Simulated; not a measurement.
## Single-point calculation, with input and output: C3H15Si3Sm

System: C3H15Si3Sm (Sm(CH2SiH3)3), multiplicity 6.
Method: UHF-MP2, frozen core/def2-SVP.

The geometry comes from this level: PBE0-D4/def2-SVP.

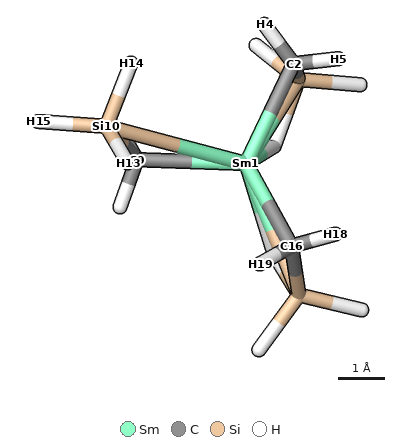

The input geometry (stick view, seen at a tilt; atoms are numbered from 1 in the order of the input). Sticks mark near contacts. Bond lengths as drawn: C–H 1.10 to 1.11 Å, C–Si 1.83 to 1.86 Å, C–Sm 2.40 to 2.47 Å, H–Si 1.49 to 1.56 Å, H–Sm 2.46 to 2.47 Å and Si–Sm 3.12 to 3.61 Å.

## The input
```yaml
crystal:
  periodic: [false, false, false]
  atoms:
    - {symbol: Sm, position_ang: [0.103933, -0.194159, 0.027554]}
    - {symbol: C, position_ang: [2.486484, 0.067560, 0.614795]}
    - {symbol: Si, position_ang: [2.978422, 0.133906, -1.147913]}
    - {symbol: H, position_ang: [2.715187, 0.991063, 1.173648]}
    - {symbol: H, position_ang: [2.885948, -0.807132, 1.157457]}
    - {symbol: H, position_ang: [1.631346, -0.102477, -1.905032]}
    - {symbol: H, position_ang: [3.414457, 1.460075, -1.681979]}
    - {symbol: H, position_ang: [3.838203, -0.958333, -1.700844]}
    - {symbol: C, position_ang: [-1.131956, 1.867013, 0.072283]}
    - {symbol: Si, position_ang: [-1.534542, 2.508506, 1.765741]}
    - {symbol: H, position_ang: [-0.521715, 2.610218, -0.480083]}
    - {symbol: H, position_ang: [-2.065558, 1.701590, -0.502162]}
    - {symbol: H, position_ang: [-2.363730, 1.500608, 2.514000]}
    - {symbol: H, position_ang: [-0.270750, 2.687288, 2.562793]}
    - {symbol: H, position_ang: [-2.274833, 3.814507, 1.844987]}
    - {symbol: C, position_ang: [-1.281833, -2.177066, 0.510878]}
    - {symbol: Si, position_ang: [-1.441217, -2.571405, -1.269258]}
    - {symbol: H, position_ang: [-0.768479, -2.956307, 1.098672]}
    - {symbol: H, position_ang: [-2.238639, -1.911887, 0.991448]}
    - {symbol: H, position_ang: [-2.780079, -2.389229, -1.907335]}
    - {symbol: H, position_ang: [-0.591110, -1.456680, -1.963781]}
    - {symbol: H, position_ang: [-0.789517, -3.817661, -1.775890]}
basis:
  gaussian: {orbitals: def2-SVP, initial_orbitals: start.molden}
magnetization: {spin_polarized: true, initial_magnetization: 5}
correlation: {method: mp2}
scf: {omitted_lower_state_checks: [starts]}
output: {orbitals: {seedname: orbitals}}
```

Hardware: 4 threads of AMD EPYC, 15 GiB of memory available, shared host.

Launched with:
```bash
dft run in.yaml --threads 4 --pin off --events-out ev --progress --plain --max-ram 6963MiB
```

## The program's output
```
Functional definition: HF
  name "HF"
  cite "Fock, Z. Phys. 61, 126 (1930) doi:10.1007/BF01340294"
  parent pbe
  exchange = exact_x
  correlation = 0
these checks for a lower state are left out or cut short: starts
basis functions trapped inside cores are left out: 1
2373 factors; integrals over basis functions are off by at most 1.2e-3 eV
mean field evaluation 1: about -44754.8970 eV, gradient 2.8e1 eV
mean field evaluation 2: about -44757.3166 eV, gradient 2.6e0 eV
mean field evaluation 4: about -44757.5058 eV, gradient 9.7e-1 eV
mean field evaluation 8: about -44757.7605 eV, gradient 3.9e-2 eV
mean field evaluation 16: about -44757.7613 eV, gradient 2.0e-5 eV
mean field -44757.76131805 eV, -1644.8173905382 hartree, gradient 2.1e-7 eV, S^2 8.759741; 0 other end points of the search recorded, 0 dependent functions left out
22 core orbitals not correlated, not the lowest: weight in the atoms' cores, before any rotation towards them, 1.000 or more for the frozen orbitals, at most 0.000 for the correlated occupied ones
reference -44757.76131805 eV, -1644.8173905382 hartree; 35, 30 occupied and 191, 196 virtual orbitals, 2373 factors
second order -43.27633235 eV of doubles, -0.00000000 eV of singles
Total energy: -44801.03765040 eV, -1646.4077664182 hartree
Checks for a lower state left out: starts
```

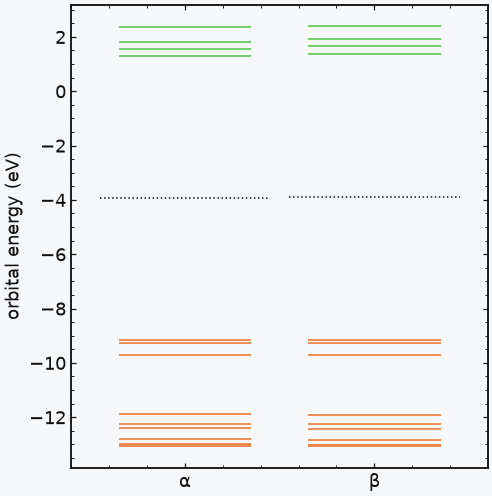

Orbital energies near the frontier for α and β spins; the dotted line parts filled from empty levels, and levels within 0.02 eV of each other stand side by side. α: highest filled −9.17 eV, lowest empty 1.29 eV, 10.46 eV apart; β: highest filled −9.15 eV, lowest empty 1.35 eV, 10.50 eV apart.

## Summary

```csv
quantity,value
outcome,converged
total energy,−44801.0377 eV
mean-field energy,−44757.7613 eV
⟨S²⟩,8.760
SCF solution under orbital rotations,stable
HOMO (either spin),−9.15 eV
LUMO (either spin),1.29 eV
wall time,39 s (CPU time 2.5 min)
peak memory,1.7 GiB
```
